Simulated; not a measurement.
# Single-point calculation, with input and output: CHSSi (charge +1)

- system: CHSSi, charge +1
- method: RKS B3LYP-D4/def2-TZVPP

The geometry is a minimum found at another level. The geometry comes from this level: PBE0-D4/def2-TZVP.

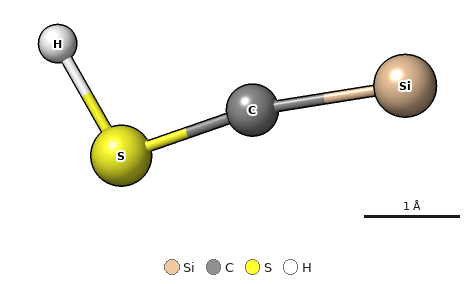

**Figure 1.** The input geometry (ball-and-stick view, seen at a tilt).

## Input
```yaml
crystal:
  periodic: [false, false, false]
  atoms:
    - {symbol: Si, position_ang: [-1.876929, 0.255557, 1.182139]}
    - {symbol: C, position_ang: [-0.454999, 0.152360, 0.153866]}
    - {symbol: S, position_ang: [0.695961, 0.231190, -0.915364]}
    - {symbol: H, position_ang: [1.635967, -0.639108, -0.420641]}
basis:
  gaussian: {orbitals: def2-TZVPP}
total_charge: 1
hamiltonian: {xc: {name: B3LYP}, dispersion: d4}
```

Command:
```bash
dft run in.yaml --threads 2 --pin off --events-out ev --progress --plain --max-ram 4352MiB
```

## Output
```
Functional definition: B3LYP
  name "B3LYP"
  cite "Stephens, Devlin, Chabalowski & Frisch, J. Phys. Chem. 98, 11623 (1994) doi:10.1021/j100096a001"
  cite "Becke, Phys. Rev. A 38, 3098 (1988) doi:10.1103/PhysRevA.38.3098"
  cite "Lee, Yang & Parr, Phys. Rev. B 37, 785 (1988) doi:10.1103/PhysRevB.37.785"
  cite "Vosko, Wilk & Nusair, Can. J. Phys. 58, 1200 (1980) doi:10.1139/p80-159"
  parameter a0 = 0.2
  parameter ax = 0.72
  parameter ac = 0.81
  exchange = (1 - a0 - ax)*slater_x + ax*b88_x + a0*exact_x
  correlation = (1 - ac)*vwn_rpa_c + ac*lyp_c
826 factors; their error is unknown
mean field evaluation 1: about -19740.0879 eV, gradient 8.4e1 eV
mean field evaluation 2: about -19695.7906 eV, gradient 1.3e2 eV
mean field evaluation 4: about -19756.6347 eV, gradient 9.2e0 eV
mean field evaluation 8: about -19756.8715 eV, gradient 1.4e-1 eV
mean field evaluation 16: about -19756.8886 eV, gradient 5.6e-5 eV
mean field -19756.88864926 eV, -726.0522661601 hartree, gradient 5.6e-5 eV, S^2 0.000000; 0 other end points of the search recorded, 0 dependent functions left out
reference -19756.88886346 eV, -726.0522740318 hartree; 18, 18 occupied and 111, 111 virtual orbitals, 826 factors
Total energy: -19757.03730245 eV, -726.0577290641 hartree
```

## Summary

| quantity | value |
| --- | --- |
| outcome | converged |
| total energy | −19757.0373 eV |
| mean-field energy | −19756.8889 eV |
| dispersion energy | −0.1484 eV |
| SCF solution under orbital rotations | stable |
| hardware | 2 threads of Arm Neoverse V1, 95 GiB of memory available, shared host |
| wall time | 1.6 s (CPU time 3.1 s) |
| peak memory | 0.2 GiB |
